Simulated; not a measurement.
# Band extrema and thermoelectric coefficients of HfO2

Aim: where do the bands of HfO2 have their extrema, how heavy are electrons and holes, and what Seebeck coefficient follows?

Main program and level: unnamed code; DFT PBEsol, scalar-relativistic, plane waves, PAW; PAW set soft_1.

**1. The starting structure**

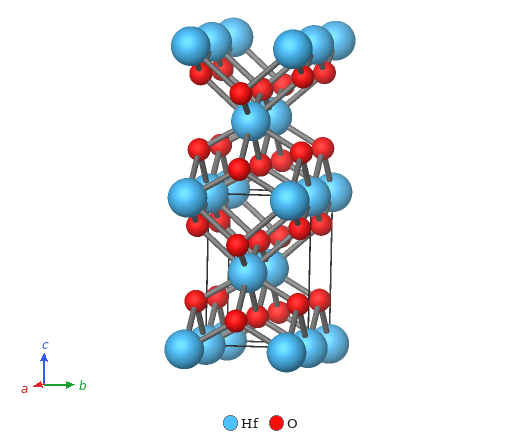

Start, viewed slightly off an axis; hafnium blue, oxygen red. 2×1×2 cells are drawn. Some periodic images of atoms are drawn too.

As a file:

```cif
data_structure
_symmetry_space_group_name_H-M 'P4_2/nmc:1'
_symmetry_Int_Tables_number 137
_cell_length_a 3.5580
_cell_length_b 3.5580
_cell_length_c 5.1719
_cell_angle_alpha 90.000
_cell_angle_beta 90.000
_cell_angle_gamma 90.000
_cell_volume 65.47
loop_
_atom_site_label
_atom_site_type_symbol
_atom_site_symmetry_multiplicity
_atom_site_Wyckoff_symbol
_atom_site_fract_x
_atom_site_fract_y
_atom_site_fract_z
_atom_site_occupancy
Hf1 Hf 2 a 0.50000 0.50000 0.50000 1
O1 O 4 d 0.00000 0.50000 0.69721 1
```

**2. A first look on a coarse mesh**

A coarse mesh with broad smearing shows cheaply whether there is a gap and how far the cell is from rest. The later settings follow from it.

input.yaml

```yaml
crystal:
  lattice:
    - [3.55801933, 0.0, 0.0]
    - [0.0, 3.55801933, 0.0]
    - [0.0, 0.0, 5.17186121]
  atoms:
    - { symbol: Hf, position: [0.5, 0.5, 0.5] }
    - { symbol: Hf, position: [0.0, 0.0, 0.0] }
    - { symbol: O, position: [0.0, 0.5, 0.69720788] }
    - { symbol: O, position: [0.5, 0.0, 0.80279212] }
    - { symbol: O, position: [0.5, 0.0, 0.30279212] }
    - { symbol: O, position: [0.0, 0.5, 0.19720788] }
kpoints:
  mp_grid: { grid: [6, 6, 4] }
hamiltonian:
  xc: pbesol
  pseudopotentials: { kind: paw, paw: { folder: soft_1 }, xc_functional: pbe }
scf:
  occupations: { method: gaussian, width: 0.1 }
output:
  forces: true
  stress: true
  eigenvalues: true
basis:
  ecutwfc: 600.0
```

Started as:

```bash
dft run input.yaml --threads 4 --pin off --max-ram 10240MiB --backend cpu --events-out ev --progress --plain --runs-dir out
```

Numbers of over 12 decimals in the logs are rounded to 6 here.

Output:

```text
Engine: dft, aarch64-unknown-linux-gnu
Pseudopotentials: kind: paw
Pseudopotential: Hf, paw, valence charge 26, recommended cutoff 420 eV (normal), soft_1/Hf.paw
Pseudopotential: O, paw, valence charge 6, recommended cutoff 420 eV (normal), soft_1/O.paw
Functional definition: PBEsol
  exchange = pbesol_x
  correlation = pbesol_c
Crystal: 6 atoms, lattice volume = 65.473 Å³
Basis set: ecut = 600 eV, 2189 PW (Γ), exchange–correlation on 60×60×90 points (8 copies of the dense FFT grid, shifted against one another)
Bands: 46, of which v1, the nominal top of the filled ones, is band 38 counted from 1 (37 counted from 0)
Symmetry: 16 space group operations
Space group: P42/nmc (ITA 137), of the structure as read, at distance tolerance 4.0e-5 Å
k-points: 30 of 144
Non-local potential: Hf, projectors of the file, l = 0: 3, l = 1: 2, l = 2: 2, l = 3: 3
Non-local potential: O, projectors of the file, l = 0: 2, l = 1: 2, l = 2: 1
PAW form: soft (Blöchl's): semilocal exchange-correlation on the pseudo side does not see the compensation charge
PAW frozen core: Hf, regenerated for the run's functional, and the local potential with it (the file was generated under x = pbe(κ = 0.804, μ = 0.219515), c = pbe(β = 0.066725))
PAW frozen core: O, regenerated for the run's functional, and the local potential with it (the file was generated under x = pbe(κ = 0.804, μ = 0.219515), c = pbe(β = 0.066725))
PAW one-centre angular grid: Hf, 590 points (default); XC on 64 Gauss nodes
PAW one-centre angular grid: O, 110 points (default); XC on 64 Gauss nodes
Initial density: superposition of atomic densities (chi_scale 0.1, normalization cell, long waves kept (reshape's long-wave potential 0.00 eV rms))
Initial wavefunctions: pseudopotential atomic-orbital guess
Functional: x = pbesol(κ = 0.804, μ = 0.123457), c = pbesol(β = 0.046)
SCF iter   1: F=—  HF=-33453.215831 eV  |F-HF|=—  |Δ(HF+E_count)|=         —  Δρ=9.29e-2  dr2=4.30e0  ethr=3.10e-3  ⟨swp⟩=5.1  Hψ=4316  notcnv=0
preconditioner: auto → Resta (q_TF=auto, 2.797 Å⁻¹)  ε∞=5.1  [insulator: Δε(μ)=3.635 eV  Ē_g=19.306 eV  σ=0.100 eV  W_gap=1.00  n_scr=28 (ndim 8)  ℏωp=38.9 eV  f_vac=0.000  D(μ)=0.00/eV (n_scr^D=0)  ε∞_Penn≈5.1]
SCF iter   2: F=—  HF=-33452.225416 eV  |F-HF|=—  |Δ(HF+E_count)|=   9.90e-1  Δρ=4.30e-2  dr2=1.03e0  ethr=3.10e-3  ⟨swp⟩=2.7  Hψ=2854  notcnv=0  defer=110
SCF iter   3: F=—  HF=-33451.943921 eV  |F-HF|=—  |Δ(HF+E_count)|=   2.81e-1  Δρ=2.20e-2  dr2=2.87e-1  ethr=1.35e-3  ⟨swp⟩=2.0  Hψ=2232  notcnv=0  defer=110
SCF iter   4: F=—  HF=-33451.860526 eV  |F-HF|=—  |Δ(HF+E_count)|=   8.34e-2  Δρ=8.35e-3  dr2=3.03e-2  ethr=3.78e-4  ⟨swp⟩=2.0  Hψ=2540  notcnv=0  defer=110
SCF iter   5: F=—  HF=-33451.877011 eV  |F-HF|=—  |Δ(HF+E_count)|=   1.65e-2  Δρ=3.73e-3  dr2=1.07e-2  ethr=3.98e-5  ⟨swp⟩=2.0  Hψ=2066  notcnv=0  defer=110
SCF iter   6: F=—  HF=-33451.872147 eV  |F-HF|=—  |Δ(HF+E_count)|=   4.86e-3  Δρ=9.77e-4  dr2=5.39e-4  ethr=1.40e-5  ⟨swp⟩=2.0  Hψ=2418  notcnv=0  defer=50
automatic band count: iteration 6 solves 44 bands in place of 46: the levels show a gap, and the empty bands left out lie too high to hold charge; the band table lists the bands solved (type scf.n_extra_bands for more)
SCF iter   7: F=—  HF=-33451.872909 eV  |F-HF|=—  |Δ(HF+E_count)|=   7.63e-4  Δρ=5.64e-4  dr2=1.54e-4  ethr=7.09e-7  ⟨swp⟩=2.0  Hψ=2435  notcnv=0  defer=49
SCF iter   8: F=—  HF=-33451.872938 eV  |F-HF|=—  |Δ(HF+E_count)|=   2.90e-5  Δρ=6.38e-5  dr2=1.88e-6  ethr=2.02e-7  ⟨swp⟩=2.0  Hψ=2408  notcnv=0  defer=49
SCF iter   9: F=—  HF=-33451.872966 eV  |F-HF|=—  |Δ(HF+E_count)|=   2.71e-5  Δρ=8.86e-6  dr2=3.37e-8  ethr=1.32e-10  ⟨swp⟩=9.5  Hψ=6901  notcnv=0
SCF iter  10: F=-33451.872966 eV  HF=-33451.872966 eV  |F-HF|=9.31e-10  |Δ(HF+E_count)|=   5.03e-8  Δρ=9.94e-7  dr2=3.70e-10  ethr=4.43e-11  ⟨swp⟩=2.8  Hψ=4768  notcnv=0
SCF 1 converged in 10 iterations: F = -33451.872966 eV  dr2 = 3.70e-10
  greatest PAW one-centre occupation: 0.999 electrons in one spin orbital (limit 2), on the Hf atom at site 1 (counted from 0), in its partial waves of l = 3
SCF converged after 10 iterations
Free energy (F): -33451.872966 eV
Harris-Foulkes:  -33451.872966 eV  (|F-HF|=9.31e-10)
Internal energy: -33451.872966 eV  (E = F + TS)
E sigma→0 (E₀):  -33451.872966 eV
Fermi energy:    16.145994 eV
--- Per-component energies (eV) ---
  E_band       = -3.498712
  E_kinetic    = 1486.690519
  E_local      = -14072.309795  (includes V_loc(G=0)·N_el)
  E_nonlocal   = 353.857288
  E_hartree    = 6704.249589
  E_xc         = -812.254114
  E_vxc        = -872.723490  (∫ρ·V_xc dr)
  E_paw        = -15786.981525  (= ΣΔE_a)
  E_vpaw       = -307.512722  (= ΣTr[D̂ρ^β])
  E_aug_tail   = 0.000802  (compensation charges beyond the density's cutoff)
  E_ewald      = -11327.768996
  E_core_change = 2.643264  (= ΣΔE_core)
  E_smearing   = -0.000000  (= −TS)
  E_closure    = -0.000000  (closes the sum)
  Σ components = -33451.872966   (vs F -33451.872966, Δ=0.00e0)
--- Forces (eV/Å), atoms counted from 1 ---
  atom   1  Hf     0.00000000     0.00000000     0.00000000
  atom   2  Hf     0.00000000     0.00000000     0.00000000
  atom   3  O      0.00000000     0.00000000     0.09434959
  atom   4  O      0.00000000     0.00000000    -0.09434959
  atom   5  O      0.00000000     0.00000000    -0.09434959
  atom   6  O      0.00000000     0.00000000     0.09434959
  max |Σ_I F_I| component: 1.39e-17 eV/Å
--- Stress (GPa, compression-positive) ---
        2.193927       0.000000       0.000000
        0.000000       2.193927       0.000000
        0.000000       0.000000       1.476542
  P = ⅓ Tr σ = 1.9548 GPa (19.548 kbar)
--- Band table (eV; the first three rows and the last of 30) ---
  k-point 0: bands = [... 34 lower, 13.1276, 13.7022, 13.7509, 13.7509, 18.4677, 18.5113, 19.7452, 19.9879, ... 2 higher]
  k-point 1: bands = [... 34 lower, 12.9017, 12.9017, 13.7871, 13.7871, 18.6938, 18.8019, 19.7287, 19.7547, ... 2 higher]
  k-point 2: bands = [... 34 lower, 13.1913, 13.1913, 13.8228, 13.8228, 19.1742, 19.1742, 19.4827, 19.4827, ... 2 higher]
  k-point 29: bands = [... 34 lower, 12.3795, 12.3795, 13.8078, 13.8078, 19.7735, 19.7735, 20.0867, 20.0867, ... 2 higher]
```

Wall time 3.3 s (4 threads of Arm Neoverse V1, shared host); peak memory 0.48 GiB; 12 s of CPU time.

A gap read on the k-mesh alone can miss the band edges.

Numbers from this step:

```
free energy                         : -33451.8730 eV
pressure                            : 1.955 GPa
energy per atom                     : -5575.3122 eV
volume per atom                     : 10.91 Å³/atom
VBM k                               : 0, 0, -0.5
CBM k                               : 0, 0, 0
gap on the ground-state mesh        : 4.645 eV
direct gap on the ground-state mesh : 4.717 eV
```

Force by atom:

```csv
atom,x (eV/Å),y (eV/Å),z (eV/Å),size
Hf1,0.0000,0.0000,0.0000,0.0000
Hf2,0.0000,0.0000,0.0000,0.0000
O3,0.0000,0.0000,0.0943,0.0943
O4,0.0000,0.0000,-0.0943,0.0943
O5,0.0000,0.0000,-0.0943,0.0943
O6,0.0000,0.0000,0.0943,0.0943
```

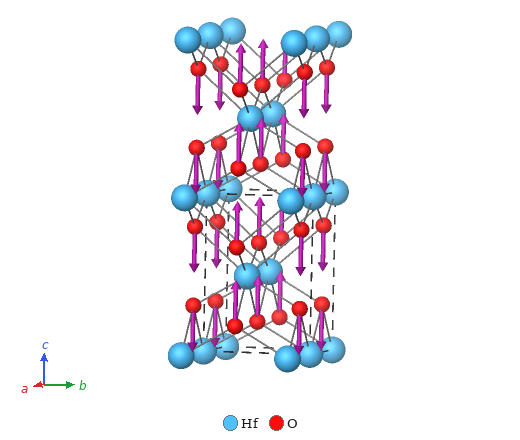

Force as arrows, the longest 0.0943 eV/Å. 2×1×2 cells are drawn. Some periodic images of atoms are drawn too.

The cell starts compressed (2.0 GPa), and the mesh shows a gap of 4.64 eV.

**3. Relaxing the structure**

Band edges move by tens of meV for each per cent of volume, so cell and ions are relaxed before anything is read from the bands.

input.yaml: that of step 2 with these lines changed.

```diff
@@ -18,3 +18,3 @@
 scf:
-  occupations: { method: gaussian, width: 0.1 }
+  occupations: { method: gaussian, width: 0.02 }
 output:
@@ -25 +25,6 @@
   ecutwfc: 600.0
+relax:
+  adjacent_minimum: "off"
+  f_tol: 0.005
+  max_steps: 80
+  cell: { stress_tol: 0.05 }
```

Output:

```text
[...]
Crystal: 6 atoms, lattice volume = 65.473 Å³
Basis set: ecut = 600 eV, 2189 PW (Γ), exchange–correlation on 60×60×90 points (8 copies of the dense FFT grid, shifted against one another)
Bands: 46, of which v1, the nominal top of the filled ones, is band 38 counted from 1 (37 counted from 0)
Symmetry: 16 space group operations
[...]
k-points: 30 of 144
[...]
SCF iter   1: F=—  HF=-33453.215831 eV  |F-HF|=—  |Δ(HF+E_count)|=         —  Δρ=9.29e-2  dr2=4.30e0  ethr=3.10e-3  ⟨swp⟩=5.7  Hψ=4332  notcnv=0
[...]
SCF iter  10: F=-33451.872966 eV  HF=-33451.872966 eV  |F-HF|=8.66e-10  |Δ(HF+E_count)|=   5.22e-8  Δρ=9.87e-7  dr2=3.72e-10  ethr=3.83e-11  ⟨swp⟩=2.9  Hψ=4830  notcnv=0
SCF 1 converged in 10 iterations: F = -33451.872966 eV  dr2 = 3.72e-10
[...]
relax step   1: F+E_penalty+E_count = -33451.87296563 eV  Δ(F+E_penalty+E_count) = +0.000e0 eV  max|allowed force component| = 9.435e-2 eV/Å  Δτ_max = 0.0000 Å  P = +1.955 GPa  Ω = 65.473 Å³  (10 SCF iters, dr2 threshold 1.00e-7 eV, accepted)
Crystal: 6 atoms, lattice volume = 65.977 Å³
[...]
iter 1 solved again at ethr=1.52e-6 eV; its pass at ethr=3.10e-3 eV (dr2=1.16e-3 eV) is discarded
[...]
SCF iter   6: F=-33451.876430 eV  HF=-33451.876430 eV  |F-HF|=8.34e-8  |Δ(HF+E_count)|=   6.73e-8  Δρ=1.18e-5  dr2=8.13e-8  ethr=7.89e-10  ⟨swp⟩=5.2  Hψ=5719  notcnv=0
SCF 2 converged in 6 iterations: F = -33451.876430 eV  dr2 = 8.13e-8
relax step   2: F+E_penalty+E_count = -33451.87643045 eV  Δ(F+E_penalty+E_count) = -3.465e-3 eV  max|allowed force component| = 4.620e-2 eV/Å  Δτ_max = 0.0024 Å  P = -0.214 GPa  Ω = 65.977 Å³  energy of the carried Pulay correction = -8.012e-5 eV  (6 SCF iters, dr2 threshold 6.00e-7 eV, accepted)
Crystal: 6 atoms, lattice volume = 65.924 Å³
[...]
SCF iter   4: F=-33451.876986 eV  HF=-33451.876986 eV  |F-HF|=1.07e-7  |Δ(HF+E_count)|=   9.39e-7  Δρ=1.73e-5  dr2=1.63e-7  ethr=2.99e-10  ⟨swp⟩=3.0  Hψ=6014  notcnv=0
SCF 3 converged in 4 iterations: F = -33451.876986 eV  dr2 = 1.63e-7
relax step   3: F+E_penalty+E_count = -33451.87698615 eV  Δ(F+E_penalty+E_count) = -5.557e-4 eV  max|allowed force component| = 2.686e-2 eV/Å  Δτ_max = 0.0035 Å  P = -0.164 GPa  Ω = 65.924 Å³  energy of the carried Pulay correction = -7.177e-5 eV  (4 SCF iters, dr2 threshold 2.27e-7 eV, accepted)
[...]
relax step   4: F+E_penalty+E_count = -33451.87760153 eV  Δ(F+E_penalty+E_count) = -6.154e-4 eV  max|allowed force component| = 9.296e-3 eV/Å  Δτ_max = 0.0058 Å  P = -0.002 GPa  Ω = 65.800 Å³  energy of the carried Pulay correction = -5.205e-5 eV  (5 SCF iters, dr2 threshold 4.62e-7 eV, accepted)
[...]
relax step   5: F+E_penalty+E_count = -33451.87774719 eV  Δ(F+E_penalty+E_count) = -1.457e-4 eV  max|allowed force component| = 2.321e-4 eV/Å  Δτ_max = 0.0034 Å  P = -0.001 GPa  Ω = 65.748 Å³  energy of the carried Pulay correction = -4.382e-5 eV  (5 SCF iters, dr2 threshold 1.34e-7 eV, accepted)
[...]
SCF iter   6: F=-33451.877793 eV  HF=-33451.877793 eV  |F-HF|=7.28e-12  |Δ(HF+E_count)|=   6.39e-9  Δρ=1.99e-7  dr2=7.58e-12  ethr=1.00e-12  ⟨swp⟩=3.0  Hψ=5643  notcnv=0
SCF 6 converged in 6 iterations: F = -33451.877793 eV  dr2 = 7.58e-12
relax step   6: F+E_penalty+E_count = -33451.87779285 eV  Δ(F+E_penalty+E_count) = -4.566e-5 eV  max|allowed force component| = 2.343e-4 eV/Å  Δτ_max = 0.0000 Å  P = -0.001 GPa  Ω = 65.748 Å³  stress off target by 8.35e-3 GPa  SCF on the basis re-selected at this cell (its energy is not comparable with the rows above)  (6 SCF iters)
basis re-selected at this cell: Δ(F+E_penalty+E_count) = -4.566e-5 eV, ΔP = -0.000 GPa vs the last step (what re-selecting the basis moved, of the pressure what is left beyond the Pulay correction that the steps carried, after the strain that the cell walked since its last selection, with what the two solves' SCF thresholds leave and, on support functions, any second-order correction that the steps lacked; it is no m [...]
SCF converged after 6 iterations
Free energy (F): -33451.877793 eV
[...]
Internal energy: -33451.877793 eV  (E = F + TS)
E sigma→0 (E₀):  -33451.877793 eV
Fermi energy:    16.065125 eV
[...]
--- Forces (eV/Å), atoms counted from 1 ---
  atom   1  Hf     0.00000000     0.00000000     0.00000000
  atom   2  Hf     0.00000000     0.00000000     0.00000000
  atom   3  O      0.00000000     0.00000000     0.00023431
  atom   4  O      0.00000000     0.00000000    -0.00023431
  atom   5  O      0.00000000     0.00000000    -0.00023431
  atom   6  O      0.00000000     0.00000000     0.00023431
  max |Σ_I F_I| component: 2.95e-17 eV/Å
--- Stress (GPa, compression-positive) ---
        0.002033       0.000000       0.000000
        0.000000       0.002033       0.000000
        0.000000       0.000000      -0.008351
  P = ⅓ Tr σ = -0.0014 GPa (-0.014 kbar)
--- Band table (eV; the first three rows and the last of 30) ---
  k-point 0: bands = [... 34 lower, 13.1817, 13.6576, 13.6969, 13.6969, 18.3491, 18.4027, 19.5632, 19.8891, ... 4 higher]
  k-point 1: bands = [... 34 lower, 12.8658, 12.8658, 13.7335, 13.7335, 18.5862, 18.6768, 19.5720, 19.6279, ... 4 higher]
  k-point 2: bands = [... 34 lower, 13.1555, 13.1555, 13.7689, 13.7689, 19.0695, 19.0695, 19.3324, 19.3324, ... 4 higher]
  k-point 29: bands = [... 34 lower, 12.3777, 12.3777, 13.7811, 13.7811, 19.6648, 19.6648, 19.9094, 19.9094, ... 4 higher]
--- Relaxed structure (5 steps of the walk, 5 accepted, 1 SCFs on fresh bases) ---
  F+E_penalty+E_count = -33451.87779285 eV   max|allowed force component| = 2.343e-4 eV/Å   (the final SCF, on the basis selected at the relaxed cell)
  cell:  # Å, volume = 65.7482 Å³
    - [3.567359, 0, 0.0]
    - [0, 3.567359, 0.0]
    - [0.0, 0.0, 5.166423]
  atoms:
    - { symbol: Hf, position: [0.5, 0.5, 0.5] }
    - { symbol: Hf, position: [0, 0, 0] }
    - { symbol: O, position: [0, 0.5, 0.700140] }
    - { symbol: O, position: [0.5, 0, 0.799860] }
    - { symbol: O, position: [0.5, 0, 0.299860] }
    - { symbol: O, position: [0, 0.5, 0.200140] }
```

Wall time 16 s (4 threads); peak memory 0.51 GiB; 59 s of CPU time.

Relaxation path:

```csv
step,energy less that of the first step (eV),largest force component (eV/Å),pressure (GPa),volume (Å³)
1,0.0000,0.0943,1.95,65.47
2,-0.0035,0.0462,-0.21,65.98
3,-0.0040,0.0269,-0.16,65.92
4,-0.0046,0.0093,0.00,65.80
5,-0.0048,0.0002,0.00,65.75
6*,-0.0048,0.0002,0.00,65.75
```

Relaxation steps marked * repeat the geometry before them on a plane-wave basis chosen anew for their cell, so energy and pressure can jump there.

The run keeps the 16 symmetry operations that it works with, so distortions that break them were not tested.

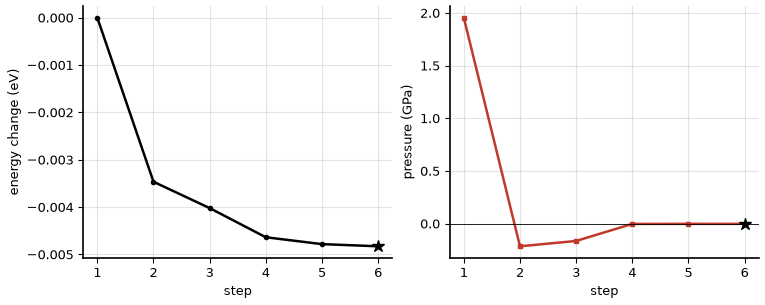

Energy and pressure along the relaxation. Stars mark steps on a basis chosen anew.

```csv
"conventional cell, symmetrised",before,after,change
a (Å),3.558,3.567,+0.3 %
b (Å),3.558,3.567,+0.3 %
c (Å),5.172,5.166,-0.1 %
volume (Å³/atom),10.91,10.96,+0.4 %
```

The atoms that moved most (Å, as changes of fractional coordinates times the final cell):

```csv
atom,dx,dy,dz,length
O3,0.000,0.000,0.015,0.015
O6,0.000,0.000,0.015,0.015
O5,0.000,0.000,-0.015,0.015
O4,0.000,0.000,-0.015,0.015
```

The relaxed structure:

```xyz
6
Lattice="3.5674 0.0000 0.0000 0.0000 3.5674 0.0000 0.0000 0.0000 5.1664" Properties=species:S:1:pos:R:3 pbc="T T T"
Hf    1.7837    1.7837    2.5832
Hf    0.0000    0.0000    0.0000
O     0.0000    1.7837    3.6172
O     1.7837    0.0000    4.1324
O     1.7837    0.0000    1.5492
O     0.0000    1.7837    1.0340
```

Numbers from this step:

| Property | Result |
| --- | --- |
| free energy | -33451.8778 eV |
| pressure | -0.001428 GPa |
| energy per atom | -5575.3130 eV |
| volume per atom | 10.96 Å³/atom |
| VBM k | -0.5, -0.5, -0.5 |
| gap on the ground-state mesh | 4.568 eV |
| direct gap on the ground-state mesh | 4.652 eV |

The relaxation ends with a largest force component of 2.3e-4 eV/Å and a pressure of 0.00 GPa.

**4. Tight relaxation**

The runs that follow take small differences, which need a base closer to rest than an ordinary relaxation gives.

input.yaml, the sections that differ from step 3:

```yaml
crystal:
  lattice:
    - [3.5673587557, 0.0, 0.0]
    - [0.0, 3.5673587557, 0.0]
    - [0.0, 0.0, 5.1664232074]
  atoms:
    - { symbol: Hf, position: [0.5, 0.5, 0.5] }
    - { symbol: Hf, position: [0.0, 0.0, 0.0] }
    - { symbol: O, position: [0.0, 0.5, 0.7001404762] }
    - { symbol: O, position: [0.5, 0.0, 0.7998595238] }
    - { symbol: O, position: [0.5, 0.0, 0.2998595238] }
    - { symbol: O, position: [0.0, 0.5, 0.2001404762] }
scf:
  occupations: { method: fixed }
relax:
  adjacent_minimum: "off"
  f_tol: 0.001
  max_steps: 60
  cell: { stress_tol: 0.01 }
# kpoints, hamiltonian, output, basis: as in step 3
```

Output:

```text
[...]
Crystal: 6 atoms, lattice volume = 65.748 Å³
Basis set: ecut = 600 eV, 2189 PW (Γ), exchange–correlation on 60×60×90 points (8 copies of the dense FFT grid, shifted against one another)
Bands: 46, of which v1, the nominal top of the filled ones, is band 38 counted from 1 (37 counted from 0)
Symmetry: 16 space group operations
[...]
k-points: 30 of 144
[...]
cell:  # Å, volume = 65.7482 Å³
    - [3.5673587557, 0.0, 0.0]
    - [0.0, 3.5673587557, 0.0]
    - [0.0, 0.0, 5.1664232074]
  atoms:
    - { symbol: Hf, position: [0.5, 0.5, 0.500000] }
    - { symbol: Hf, position: [0.0, 0.0, 0.0] }
    - { symbol: O, position: [0.0, 0.5, 0.700140] }
    - { symbol: O, position: [0.5, 0.0, 0.799860] }
    - { symbol: O, position: [0.5, 0.0, 0.299860] }
    - { symbol: O, position: [0.0, 0.5, 0.200140] }
[key lines of the parts left out:]
SCF converged after 6 iterations
Free energy (F): -33451.877793 eV
Fermi energy:    13.781137 eV
P = ⅓ Tr σ = -0.0014 GPa (-0.014 kbar)
```

Wall time 6.3 s (4 threads); peak memory 0.5 GiB; 24 s of CPU time.

Little changed from the start: no atom moved by 0.005 Å and no cell edge by 0.1 %.

Numbers from this step:

```
pressure : -0.001435 GPa
```

[end of part 1 of 3]

[Launcher and loader lines and one remark on files are left out of these logs.]

[Logs are printed without paths, hosts, clocks, repeated set-up lines and the standing remarks that a program may print on its own settings, such as how far it seeks lower states.]

[Hosts, paths, dates, database ids (printed as entryN), source tags and the programs' standing remarks are cut or masked in the printed files.]
